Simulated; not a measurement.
**Single-point calculation of NaHF2**

- system: NaHF2 (R-3m, 4 atoms in the cell)
- method: DFT r2SCAN, scalar-relativistic, plane waves, PAW, no spin polarisation

The structure derives from an entry of the Crystallography Open Database. It belongs to a series of runs on one base structure; here: strain +0.000 along x and y, -0.050 along z, atoms carried along.

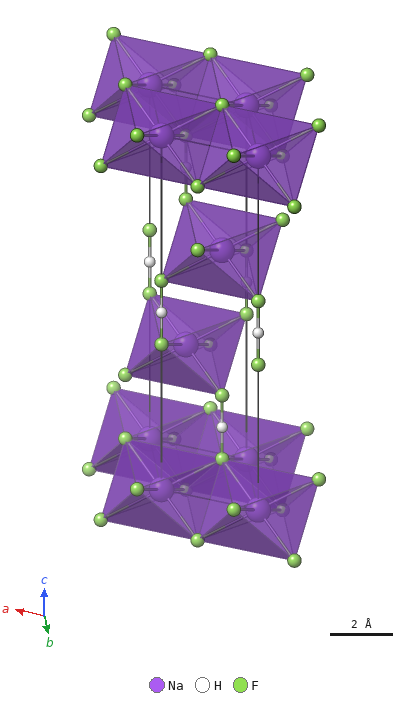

The structure (polyhedral view of the cell 3 times as large as that of the calculation, set on its symmetry axes, seen at an oblique angle; polyhedra are completed across the faces of the cell). An atom can appear more than once, as a periodic image.

Input file:
```yaml
crystal:
  lattice:
    - [1.7284452171, 0.9979183114, 4.4069271639]
    - [-1.7284452171, 0.9979183114, 4.4069271639]
    - [0.0, -1.9958366228, 4.4069271639]
  atoms:
    - { symbol: Na, position: [0.0, 0.0, 0.0] }
    - { symbol: H, position: [0.5, 0.5, 0.5] }
    - { symbol: F, position: [0.41, 0.41, 0.41] }
    - { symbol: F, position: [0.59, 0.59, 0.59] }
basis:
  ecutwfc: 500
kpoints:
  mp_grid: { grid: [12, 12, 12] }
hamiltonian:
  xc: r2scan
scf:
  occupations: { method: gaussian, width: 0.05 }
output:
  forces: true
  stress: true
  eigenvalues: true
  write_density: true
  write_potential: true
  elf: true
  volumetric_format: npy
```

Launch command:
```bash
dft run input.yaml --threads 1 --pin off --max-ram 2560MiB --backend cpu --events-out ev --progress --plain --runs-dir out
```

Output:
```
Engine: dft, aarch64-unknown-linux-gnu
Pseudopotentials: kind: paw
Pseudopotential: Na, paw, valence charge 9, recommended cutoff 500 eV (meta_gga), Na.paw
Pseudopotential: H, paw, valence charge 1, recommended cutoff 500 eV (meta_gga), H.paw
Pseudopotential: F, paw, valence charge 7, recommended cutoff 500 eV (meta_gga), F.paw
Functional definition: r2SCAN
  parameter k0 = 0.174
  parameter k1 = 0.065
  parameter a1 = 4.9479
  exchange = r2scan_x(k0 = k0, k1 = k1, a1 = a1)
  correlation = r2scan_c
Crystal: 4 atoms, lattice volume = 45.608 Å³
Basis set: ecut = 500 eV, 1169 PW (Γ), exchange–correlation on 144×144×144 points (64 copies of the dense FFT grid, shifted against one another)
Bands: 16, of which v1, the nominal top of the filled ones, is band 12 counted from 1 (11 counted from 0)
Symmetry: 12 space group operations
Space group: R-3m (ITA 166), of the structure as read, at distance tolerance 3.6e-5 Å
k-points: 189 of 1728
Non-local potential: Na, projectors of the file, l = 0: 3, l = 1: 2, l = 2: 1
Non-local potential: H, projectors of the file, l = 0: 2, l = 1: 1
Non-local potential: F, projectors of the file, l = 0: 2, l = 1: 2, l = 2: 1
PAW form: soft (Blöchl's): semilocal exchange-correlation on the pseudo side does not see the compensation charge
PAW frozen core: Na, regenerated for the run's functional (the file was generated under x = pbe(κ = 0.804, μ = 0.2195149727645171), c = pbe(β = 0.06672455060314922))
PAW frozen core: F, regenerated for the run's functional (the file was generated under x = pbe(κ = 0.804, μ = 0.2195149727645171), c = pbe(β = 0.06672455060314922))
PAW one-centre angular grid: Na, 302 points (default); XC on 339 of its mesh's 2595 points in the sphere
PAW one-centre angular grid: H, 302 points (default); XC on 160 Gauss nodes
PAW one-centre angular grid: F, 302 points (default); XC on 160 Gauss nodes
Initial density: superposition of atomic densities (neutral atoms: chi_scale 0, normalization atom), corrected by the library's trained network
Initial wavefunctions: pseudopotential atomic-orbital guess
Functional: x = r2scan, c = r2scan; τ floored in thin density (d = 2e-4 eV/Å³)
SCF iter   1: F=—  HF=-3127.650231 eV  |F-HF|=—  |Δ(HF+E_count)|=         —  Δρ=8.25e-3  dr2=2.11e-2  dr2_τ=7.50e-2  ethr=1.77e-3  ⟨swp⟩=5.7  Hψ=15856  notcnv=0
preconditioner: auto → none  [insulator: Δε(μ)=7.912 eV  Ē_g=24.005 eV  σ=0.050 eV  W_gap=1.00  n_scr=14 (ndim 8)  ℏωp=25.8 eV  f_vac=0.255  D(μ)=0.00/eV (n_scr^D=0)  ε∞_Penn≈2.2]
SCF iter   2: F=—  HF=-3127.695014 eV  |F-HF|=—  |Δ(HF+E_count)|=   4.48e-2  Δρ=3.77e-3  dr2=1.64e-3  dr2_τ=7.00e-4  ethr=8.80e-5  ⟨swp⟩=2.6  Hψ=7571  notcnv=0
SCF iter   3: F=—  HF=-3127.695158 eV  |F-HF|=—  |Δ(HF+E_count)|=   1.43e-4  Δρ=1.18e-3  dr2=3.49e-4  dr2_τ=6.57e-5  ethr=6.84e-6  ⟨swp⟩=2.8  Hψ=5334  notcnv=0
SCF iter   4: F=—  HF=-3127.695171 eV  |F-HF|=—  |Δ(HF+E_count)|=   1.27e-5  Δρ=3.85e-4  dr2=1.58e-5  dr2_τ=4.62e-6  ethr=1.45e-6  ⟨swp⟩=2.2  Hψ=5099  notcnv=0
SCF iter   5: F=—  HF=-3127.695176 eV  |F-HF|=—  |Δ(HF+E_count)|=   5.12e-6  Δρ=2.71e-5  dr2=7.37e-8  dr2_τ=3.11e-8  ethr=6.60e-8  ⟨swp⟩=2.6  Hψ=5396  notcnv=0
SCF iter   6: F=-3127.695176 eV  HF=-3127.695176 eV  |F-HF|=1.14e-8  |Δ(HF+E_count)|=   1.51e-7  Δρ=8.21e-6  dr2=6.78e-9  dr2_τ=3.45e-9  ethr=3.07e-10  ⟨swp⟩=5.8  Hψ=16742  notcnv=0
SCF 1 converged in 6 iterations: F = -3127.695176 eV  dr2 = 6.78e-9
  greatest PAW one-centre occupation: 1.000 electrons in one spin orbital (limit 2), on the Na atom at site 0 (counted from 0), in its partial waves of l = 0
SCF converged after 6 iterations
Free energy (F): -3127.695176 eV
Harris-Foulkes:  -3127.695176 eV  (|F-HF|=1.14e-8)
Internal energy: -3127.695176 eV  (E = F + TS)
E sigma→0 (E₀):  -3127.695176 eV
Fermi energy:    1.781589 eV
--- Per-component energies (eV) ---
  E_band       = -355.276143
  E_kinetic    = 551.075319
  E_local      = -2670.769674  (includes V_loc(G=0)·N_el)
  E_nonlocal   = 263.000776
  E_hartree    = 986.044279
  E_xc         = -204.736020
  E_vxc        = -302.003313  (∫ρ·V_xc dr)
  E_paw        = -674.206788  (= ΣΔE_a)
  E_vpaw       = -192.057603  (= ΣTr[D̂ρ^β])
  E_aug_tail   = 0.001648  (compensation charges beyond the density's cutoff)
  E_vtau       = 23.389301  (kinetic-family band-sum trace: ∫τ·v_τ [+ j·A + Jᵃ·Aᵃ] dr)
  E_ewald      = -1378.015666
  E_core_change = -0.089050  (= ΣΔE_core)
  E_smearing   = -0.000000  (= −TS)
  E_closure    = 0.000000  (closes the sum)
  Σ components = -3127.695176   (vs F -3127.695176, Δ=0.00e0)
--- Forces (eV/Å), atoms counted from 1 ---
  atom   1  Na     0.00000000     0.00000000    -0.00000000
  atom   2  H      0.00000000     0.00000000     0.00000000
  atom   3  F      0.00000000     0.00000000     1.68289070
  atom   4  F      0.00000000    -0.00000000    -1.68289070
  max |Σ_I F_I| component: 4.44e-16 eV/Å
--- Stress (GPa, compression-positive) ---
        1.940587       0.000000       0.000000
        0.000000       1.940587      -0.000000
       -0.000000      -0.000000      -7.554166
  P = ⅓ Tr σ = -1.2243 GPa (-12.243 kbar)
--- Band table (eV; the first three rows and the last of 189) ---
  k-point 0: bands = ["-50.1509", "-23.5128", "-22.5209", "-20.5431", "-20.5431", "-20.4436", "-6.8490", "-2.4688", "-2.4688", "-2.4458", "-2.4458", "-2.1409", "5.6244", "12.6208", "14.7808", "15.4513"]
  k-point 1: bands = ["-50.1505", "-23.5136", "-22.5145", "-20.5445", "-20.5363", "-20.4537", "-6.8239", "-2.5986", "-2.4792", "-2.4511", "-2.4506", "-2.1224", "5.8111", "12.7000", "14.8333", "15.3394"]
  k-point 2: bands = ["-50.1496", "-23.5155", "-22.4967", "-20.5482", "-20.5212", "-20.4778", "-6.7543", "-2.8592", "-2.5092", "-2.5072", "-2.4655", "-2.1079", "6.3310", "12.8892", "14.8736", "15.0559"]
  k-point 188: bands = ["-50.1508", "-23.3929", "-22.6371", "-20.5430", "-20.5430", "-20.4998", "-6.1352", "-3.1782", "-2.8298", "-2.8298", "-2.0614", "-2.0614", "7.3039", "9.5716", "14.0629", "18.4457"]
```

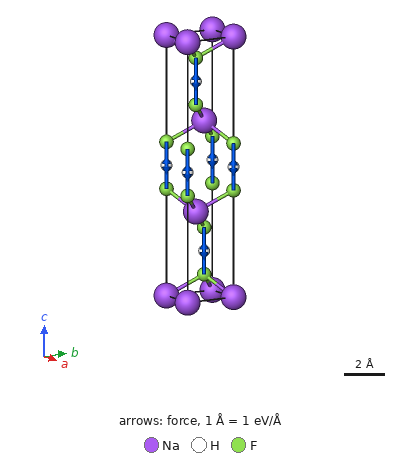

Forces on the atoms as blue arrows (ball-and-stick view of the cell 3 times as large as that of the calculation, set on its symmetry axes, seen slightly off an axis). The largest act on F3, F4 (1.68 eV/Å). Atoms are counted from 1 in the order of the input and aren't labelled in the picture. The geometry is not a stationary point of this energy.

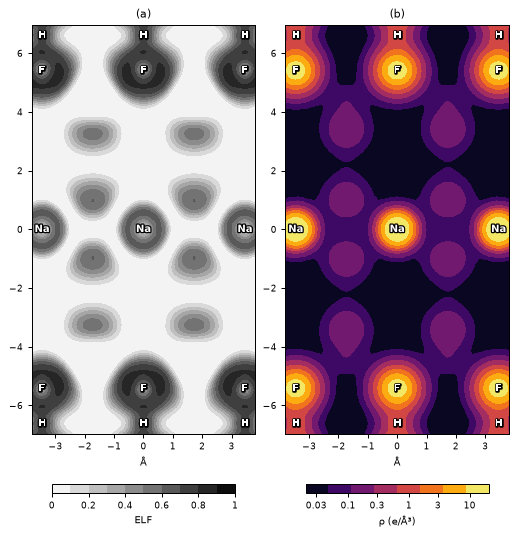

(a) electron localisation function; (b) valence charge density (pseudo) on the (100) plane of the conventional cell. The section cuts through Na, H and F sites. Away from the nuclei the density in this plane falls to 0.005 e/Å³ at its lowest. The strong features right at Na lie inside the PAW spheres (semicore, d or f shells) and say nothing about bonding. Core electrons are frozen (PAW), so the fields are smoothed inside the atomic spheres.

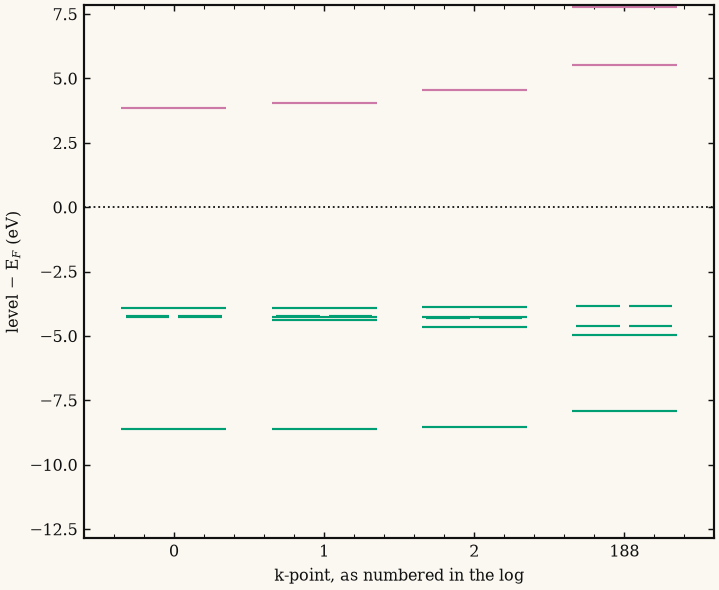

Kohn–Sham levels near the Fermi level (dotted) at the few k-points that the log prints; levels within 0.02 eV of each other stand side by side. Among these points the highest filled and lowest empty levels are 7.69 eV apart, which is the gap on the mesh.

Key numbers:

- outcome: converged
- space group (tolerance 0.01 Å): R-3m (166)
- electrons treated: 24
- free energy: −3127.6952 eV
- Fermi energy: 1.782 eV
- gap on the k-point mesh: 7.69 eV
- pressure: −1.22 GPa
- largest force (length of the vector): 1.683 eV/Å
- hardware: 1 thread of Arm Neoverse V1, 24 GiB of memory available, shared host
- wall time: 23 s
- peak memory: 0.61 GiB
